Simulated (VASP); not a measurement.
**Energy against moment in TiCo**

Aim: the energy of TiCo as a function of its total moment. The start is a computed cell from the Materials Project.

Program: VASP 6.6.1. Level of theory: LDA, DFT+U (Co d 4 eV), spin-polarised from a ferromagnetic start (one magnetic atom a cell); plane waves and PAW (Co, Ti_sv), in the first sound run; inputs show where later runs differ. Results are calculated unless marked as measured.

## Step 1: Starting point

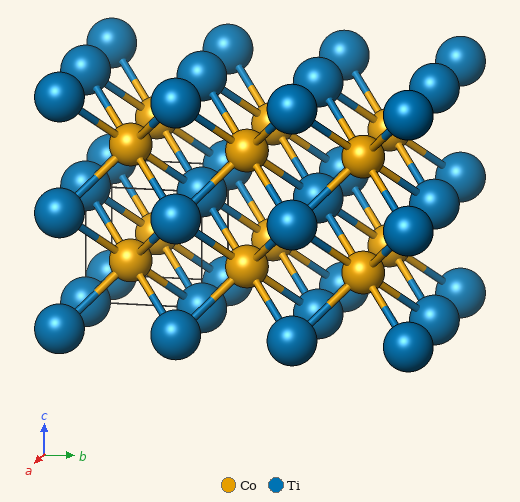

The cell as given, slightly off an axis (cobalt orange, titanium blue). 2×3×2 cells are drawn. Some periodic images of atoms are drawn too.

## Step 2: Free moment

The unconstrained run gives the moment and the energy to count from.

INCAR

```
SYSTEM = TiCo
PREC = Accurate
ENCUT = 350
EDIFF = 1E-06
NELM = 150
ISMEAR = 1
SIGMA = 0.05
LREAL = .FALSE.
ALGO = Normal
GGA = CA
NBANDS = 19
ISPIN = 2
MAGMOM = 2 0
LDAU = .TRUE.
LDAUTYPE = 2
LDAUL = 2 -1
LDAUU = 4 0
LDAUJ = 0 0
LDAUPRINT = 1
LASPH = .TRUE.
LMAXMIX = 4
LORBIT = 11
LWAVE = .FALSE.
LCHARG = .FALSE.
AMIX = 0.2
BMIX = 1E-04
AMIX_MAG = 0.8
BMIX_MAG = 1E-04
NEDOS = 1500
```

POSCAR

```
TiCo
1.0
    2.9861109900      0.0000000000      0.0000000000
    0.0000000000      2.9861109900      0.0000000000
    0.0000000000      0.0000000000      2.9861109900
Co Ti
1 1
Direct
    0.5000000000      0.5000000000      0.5000000000
    0.0000000000      0.0000000000      0.0000000000
```

KPOINTS

```
Automatic mesh
0
Gamma
8 8 8
0 0 0
```

Potentials, in the order of the species: Co and Ti_sv (LDA family, release 64).

The run is started by

```
$ mpirun -np 1 vasp_std
```

Output:

```text
[banner, memory and clock lines left out]
running    1 mpi-ranks, on    1 nodes
 distrk:  each k-point on    1 cores,    1 groups
 distr:  one band on    1 cores,    1 groups

 POSCAR found type information on POSCAR CoTi
 POSCAR found :  2 types and       2 ions
 LDA part: xc-table for (Slater(with rela. corr.)+CA(PZ))
 , standard interpolation
 POSCAR, INCAR and KPOINTS ok, starting setup
 FFT: planning ... GRIDC
 FFT: planning ... GRID_SOFT
 FFT: planning ... GRID
 WAVECAR not read
 entering main loop
       N       E                     dE             d eps       ncg     rms          rms(c)
DAV:   1     0.135871128620E+03    0.13587E+03   -0.78206E+03  2740   0.107E+03
DAV:   2    -0.873493313582E+01   -0.14461E+03   -0.13939E+03  2683   0.286E+02
DAV:   3    -0.158526610735E+02   -0.71177E+01   -0.70337E+01  3073   0.746E+01
DAV:   4    -0.160650308126E+02   -0.21237E+00   -0.21183E+00  3310   0.113E+01
DAV:   5    -0.160709464325E+02   -0.59156E-02   -0.59153E-02  3119   0.169E+00    0.125E+01
DAV:   6    -0.146457432142E+02    0.14252E+01   -0.20403E+00  3029   0.177E+01    0.701E+00
DAV:   7    -0.142408063635E+02    0.40494E+00   -0.23665E+00  2980   0.203E+01    0.333E+00
DAV:   8    -0.142224510924E+02    0.18355E-01   -0.54868E-01  3867   0.692E+00    0.285E+00
DAV:   9    -0.142519871642E+02   -0.29536E-01   -0.25905E-01  3279   0.581E+00    0.174E+00
DAV:  10    -0.142707707188E+02   -0.18784E-01   -0.21727E-01  3200   0.308E+00    0.814E-01
DAV:  11    -0.142725983743E+02   -0.18277E-02   -0.11963E-02  3263   0.124E+00    0.346E-01
DAV:  12    -0.142756731969E+02   -0.30748E-02   -0.42410E-03  3451   0.583E-01    0.133E-01
DAV:  13    -0.142763273624E+02   -0.65417E-03   -0.10686E-03  3524   0.234E-01    0.798E-02
DAV:  14    -0.142764370918E+02   -0.10973E-03   -0.48349E-04  3264   0.158E-01    0.351E-02
DAV:  15    -0.142764629915E+02   -0.25900E-04   -0.46491E-05  3437   0.370E-02    0.201E-02
DAV:  16    -0.142764708067E+02   -0.78152E-05   -0.58673E-05  3358   0.447E-02    0.630E-03
DAV:  17    -0.142764712951E+02   -0.48833E-06   -0.96758E-07  2094   0.960E-03
   1 F= -.14276471E+02 E0= -.14276527E+02  d E =0.167087E-03  mag=     1.0275
```

It took 8.8 s on 1 MPI rank of Intel Xeon 6975P-C (Granite Rapids), shared host; peak memory 0.12 GiB.

Lines that name or quote the potential files are left out of all logs, and their timing lines are given in words.

Parts of OUTCAR (step 2):

```text
ion  position               nearest neighbor table
   1  0.500  0.500  0.500-   2 2.59   2 2.59   2 2.59   2 2.59   2 2.59   2 2.59   2 2.59   2 2.59

  LATTYP: Found a simple cubic cell.
 ALAT       =     2.9861109900

 Subroutine GETGRP returns: Found 48 space group operations
 (whereof 48 operations were pure point group operations)

The static configuration has the point symmetry O_h .

 Found     35 irreducible k-points:

   k-points           NKPTS =     35   k-points in BZ     NKDIM =     35   number of bands    NBANDS=     19

   dimension x,y,z NGX =    18 NGY =   18 NGZ =   18
   dimension x,y,z NGXF=    36 NGYF=   36 NGZF=   36

   ENCUT  =  350.0 eV  25.72 Ry    5.07 a.u.   4.56  4.56  4.56*2*pi/ulx,y,z

   NELECT =      21.0000    total number of electrons

 k-points in reciprocal lattice and weights: Automatic mesh
   0.00000000  0.00000000  0.00000000       0.002
   0.12500000  0.00000000  0.00000000       0.012
   0.25000000  0.00000000  0.00000000       0.012
   0.37500000  0.00000000  0.00000000       0.012
   0.50000000  0.00000000  0.00000000       0.006
   0.12500000  0.12500000  0.00000000       0.023
   0.25000000  0.12500000  0.00000000       0.047
   0.37500000  0.12500000  0.00000000       0.047
   0.50000000  0.12500000  0.00000000       0.023
[...]
0.50000000  0.50000000  0.37500000       0.012
   0.50000000  0.50000000  0.50000000       0.002

atom =   1  type =  1  l = 2

 onsite density matrix

spin component  1

  0.8765  0.0000  0.0000 -0.0000  0.0000
  0.0000  0.8765 -0.0000 -0.0000  0.0000
  0.0000 -0.0000  0.9068 -0.0000  0.0000
 -0.0000 -0.0000 -0.0000  0.8765 -0.0000
  0.0000  0.0000  0.0000 -0.0000  0.9068

spin component  2

  0.8148  0.0000 -0.0000 -0.0000 -0.0000
  0.0000  0.8148 -0.0000 -0.0000 -0.0000
 -0.0000 -0.0000  0.2489 -0.0000  0.0000
 -0.0000 -0.0000 -0.0000  0.8148  0.0000
 -0.0000 -0.0000  0.0000  0.0000  0.2489

 occupancies and eigenvectors

  o =  0.2489  v =  0.0000  0.0000  0.0000  0.0000  0.0000  0.0000  0.0000  0.0756 -0.0000 -0.9971      0.0000  0.0000  0.0000  0.0000  0.0000  0.0000  0.0000  0.0000  0.0000  0.0000
  o =  0.2489  v =  0.0000  0.0000  0.0000  0.0000  0.0000  0.0000 -0.0000 -0.9971 -0.0000 -0.0756      0.0000  0.0000  0.0000  0.0000  0.0000  0.0000  0.0000  0.0000  0.0000  0.0000
  o =  0.8148  v =  0.0000  0.0000  0.0000  0.0000  0.0000  0.0000  0.6947  0.0000 -0.7193  0.0000      0.0000  0.0000  0.0000  0.0000  0.0000  0.0000  0.0000  0.0000  0.0000  0.0000
  o =  0.8148  v =  0.0000  0.0000  0.0000  0.0000  0.0000  1.0000  0.0000  0.0000  0.0000  0.0000      0.0000  0.0000  0.0000  0.0000  0.0000  0.0000  0.0000  0.0000  0.0000  0.0000
  o =  0.8148  v =  0.0000  0.0000  0.0000  0.0000  0.0000  0.0000  0.7193 -0.0000  0.6947 -0.0000      0.0000  0.0000  0.0000  0.0000  0.0000  0.0000  0.0000  0.0000  0.0000  0.0000
  o =  0.8765  v =  1.0000  0.0000  0.0000  0.0000  0.0000  0.0000  0.0000  0.0000  0.0000  0.0000      0.0000  0.0000  0.0000  0.0000  0.0000  0.0000  0.0000  0.0000  0.0000  0.0000
  o =  0.8765  v =  0.0000 -0.4732 -0.0000  0.8809 -0.0000  0.0000  0.0000  0.0000  0.0000  0.0000      0.0000  0.0000  0.0000  0.0000  0.0000  0.0000  0.0000  0.0000  0.0000  0.0000
  o =  0.8765  v =  0.0000 -0.8809 -0.0000 -0.4732 -0.0000  0.0000  0.0000  0.0000  0.0000  0.0000      0.0000  0.0000  0.0000  0.0000  0.0000  0.0000  0.0000  0.0000  0.0000  0.0000
  o =  0.9068  v =  0.0000  0.0000 -0.8521 -0.0000  0.5234  0.0000  0.0000  0.0000  0.0000  0.0000      0.0000  0.0000  0.0000  0.0000  0.0000  0.0000  0.0000  0.0000  0.0000  0.0000
  o =  0.9068  v =  0.0000  0.0000 -0.5234 -0.0000 -0.8521  0.0000  0.0000  0.0000  0.0000  0.0000      0.0000  0.0000  0.0000  0.0000  0.0000  0.0000  0.0000  0.0000  0.0000  0.0000

 average (electrostatic) potential at core
       1 -78.3812       2 -71.4360

 E-fermi :   9.4652

 spin component 1
 k-point     1 :       0.0000    0.0000    0.0000
  band No.  band energies     occupation
    ...
      6       4.3802      1.00000
      7       4.3802      1.00000
      8       6.5551      1.00000
      9       6.5551      1.00000
     10       6.5551      1.00000
     11       9.7449     -0.00000
     12       9.7449     -0.00000
     13      12.2831      0.00000
     14      12.2831      0.00000
     15      12.2831      0.00000
    ...

 k-point     2 :       0.1250    0.0000    0.0000
  band No.  band energies     occupation
    ...
      6       4.4712      1.00000
      7       4.5147      1.00000
      8       6.5285      1.00000
      9       6.5285      1.00000
     10       6.5909      1.00000
     11       9.6537     -0.00000
     12       9.7902     -0.00000
     13      11.9192      0.00000
     14      11.9192      0.00000
     15      12.2391      0.00000
    ...

 k-point     3 :       0.2500    0.0000    0.0000
  band No.  band energies     occupation
    ...
      7       4.8646      1.00000
      8       6.4679      1.00000
      9       6.4679      1.00000
     10       6.6793      1.00000
     11       9.4139      1.02758
     12       9.7307     -0.00000
     13      11.2001      0.00000
     14      11.2001      0.00000
     15      12.1299      0.00000
     16      15.1394      0.00000
    ...

 k-point     4 :       0.3750    0.0000    0.0000
  band No.  band energies     occupation
    ...
      8       6.4136      1.00000
      9       6.4136      1.00000
     10       6.7719      1.00000
     11       9.0134      1.00000
     12       9.1375      1.00000
     13      10.6126      0.00000
     14      10.6126      0.00000
     15      12.0167      0.00000
     16      13.8804      0.00000
     17      23.0622      0.00000
    ...

 k-point     5 :       0.5000    0.0000    0.0000
  band No.  band energies     occupation
    ...
      8       6.3928      1.00000
      9       6.3928      1.00000
     10       6.8116      1.00000
     11       8.1497      1.00000
     12       9.0089      1.00000
     13      10.3936     -0.00000
     14      10.3936     -0.00000
     15      11.9685      0.00000
     16      13.6200      0.00000
     17      22.9960      0.00000
    ...

 k-point     6 :       0.1250    0.1250    0.0000
  band No.  band energies     occupation
    ...
      6       4.5696      1.00000
      7       4.6317      1.00000
      8       6.4557      1.00000
      9       6.4915      1.00000
     10       6.6421      1.00000
     11       9.6663     -0.00000
     12       9.7901     -0.00000
     13      11.5440      0.00000
     14      11.6700      0.00000
     15      12.2026      0.00000
    ...

  Total       -1.5551314     -1.5551314     -1.5551314     -0.0000000      0.0000000      0.0000000
  in kB      -93.5750001    -93.5750001    -93.5750001     -0.0000000      0.0000000      0.0000000
  external PRESSURE =     -93.5750001 kB  Pullay stress =       0.0000000 kB

  energy-cutoff  :      350.00
  volume of cell :       26.63
      direct lattice vectors                 reciprocal lattice vectors
     2.986110990  0.000000000  0.000000000     0.334883735  0.000000000  0.000000000
     0.000000000  2.986110990  0.000000000     0.000000000  0.334883735  0.000000000
     0.000000000  0.000000000  2.986110990     0.000000000  0.000000000  0.334883735

 POSITION                                       TOTAL-FORCE (eV/Angst)
 -----------------------------------------------------------------------------------
      1.49306      1.49306      1.49306         0.000000      0.000000      0.000000
      0.00000      0.00000      0.00000         0.000000      0.000000      0.000000
 -----------------------------------------------------------------------------------
    total drift:                                0.000000     -0.000000      0.000000

  FREE ENERGIE OF THE ION-ELECTRON SYSTEM (eV)
  ---------------------------------------------------
  free  energy   TOTEN  =       -14.2764712951 eV

  energy  without entropy=      -14.2766383818  energy(sigma->0) =      -14.27652699

 total charge
# of ion       s       p       d       tot
------------------------------------------
    1        0.539   0.470   7.357   8.366
    2        2.242   6.175   1.878  10.295
--------------------------------------------------
tot          2.781   6.645   9.235  18.661

 magnetization (x)
# of ion       s       p       d       tot
------------------------------------------
    1        0.026  -0.034   1.502   1.494
    2       -0.006  -0.032  -0.272  -0.310
--------------------------------------------------
tot          0.020  -0.066   1.230   1.184

[... 6 further parts left out ...]
```

The cell holds one magnetic atom, so no antiferromagnetic order fits into it. The k-mesh is coarse for a metal. A U on the itinerant d states of such a compound is hard to justify; it moves the bands at the Fermi level and favours large moments.

Numbers from this step:

```yaml
electronic_cycles: 17
electrons: 21
free_energy_toten: -14.28 eV
energy_at_zero_smearing: -14.28 eV
fermi_energy: 9.465 eV
moment_of_the_cell_from_the_last_line_of_the_log: 1.03 μB
metallic: yes
dos_at_the_fermi_level: 1.260 states/eV/cell
```

Spin moment in the PAW sphere by atom:

```tsv
atom	spin moment in the PAW sphere (μB)
Co1	1.49
Ti2	-0.31
```

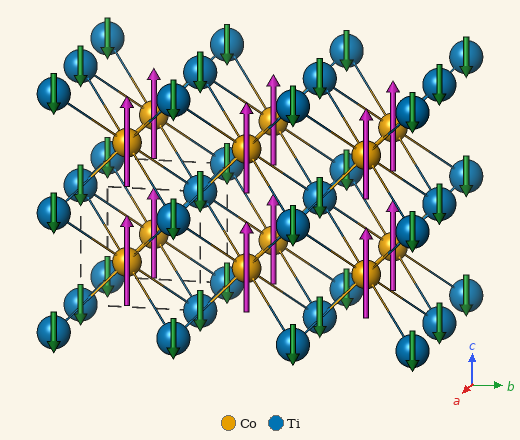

Spin moment in the PAW sphere as arrows, the longest 1.49 μB. Up and down stand for the sign. Arrows give size and sign along the axis of quantisation, drawn up and down the page. Each arrow also spans its atom, so small moments look longer than they are. The two directions have two colours. 2×3×2 cells are drawn. Some periodic images of atoms are drawn too.

The density of states has structure finer than the step of the table below, so its rows give means over 1 eV, whole bins alone (the curve runs from -11.9 to 7.91 eV). Peaks (eV: height): total up -4.1: 3.21, -3.4: 3.65, -3.2: 3.77, 2.5: 2.93; total down -2.4: 3.69, -1.5: 3.54, 1.7: 5.41, 2.4: 3.73; Co s up -5.0: 0.149, -4.7: 0.174, -2.7: 0.127, -1.6: 0.191; Co s down -5.0: 0.116, -4.1: 0.172, -3.5: 0.226, -3.0: 0.116; Co p up -1.4: 0.168, -0.4: 0.245, 0.3: 0.169, 6.1: 0.128.

Means over bins of 0.109 eV. Density of states against energy, zero at the Fermi level; means over each step; 7 of 14 lines; values in states/eV/cell:

```tsv
energy (eV)	total up	total down	Co s up	Co s down	Co p up	Co p down	Co d up
-8	0	4.9e-5	0	0	0	0	0
-7	0.0448	0.0481	0.0139	0.0148	6.0e-4	7.0e-4	1.2e-4
-6	0.121	0.116	0.0349	0.0327	0.00412	0.00441	0.00382
-5	0.895	0.170	0.0858	0.0410	0.0118	0.0103	0.497
-4	2.18	0.516	0.0241	0.0681	0.0359	0.0212	1.65
-3	2.32	1.49	0.0347	0.0835	0.0226	0.0256	1.96
-2	0.449	2.36	0.0584	0.0115	0.0296	0.0549	0.141
-1	0.400	1.09	0.0187	0.00410	0.0506	0.108	0.0727
0	1.44	0.380	0.0160	0.00151	0.106	0.0372	0.218
1	0.987	1.25	0.00193	0.00378	0.0554	0.0301	0.0733
2	1.26	2.78	0.00103	0.0162	0.0263	0.0346	0.109
3	0.749	0.634	0.00125	0.00221	0.0140	0.0120	0.0688
4	0.319	0.349	0.00144	0.00316	0.0209	0.0257	0.0143
5	0.424	0.394	0.00606	0.00665	0.0445	0.0430	0.0289
6	0.262	0.232	0.00713	0.00646	0.0392	0.0337	0.0207
7	0.0935	0.116	0.00758	0.00344	0.0147	0.0208	0.00822
```

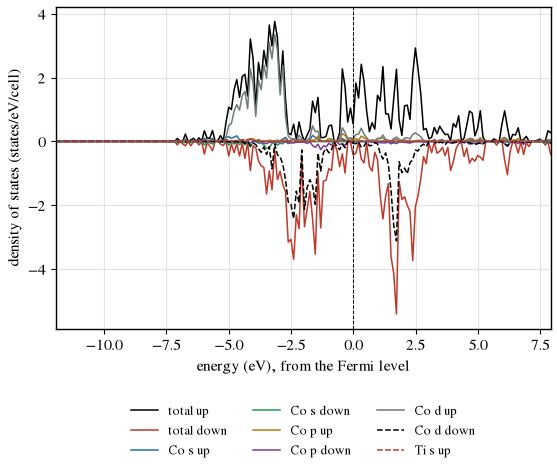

Density of states, plotted against energy. Down spins are drawn negative.

(Part 1 of 3 ends here.)

[Lines on the potential files, build, host, timing and source positions are cut from VASP's logs without a mark.]

[Logs are printed without paths, hosts, clocks, repeated set-up lines and the standing remarks that a program may print on its own settings, such as how far it seeks lower states.]

[Hosts, paths, dates, database ids (printed as entryN), source tags and the programs' standing remarks are cut or masked in the printed files.]

[Runs that stopped without an error message from VASP are left out.]

[In band tables of VASP the shares of atoms and orbitals are scaled to a sum of 1 inside the atoms' spheres.]
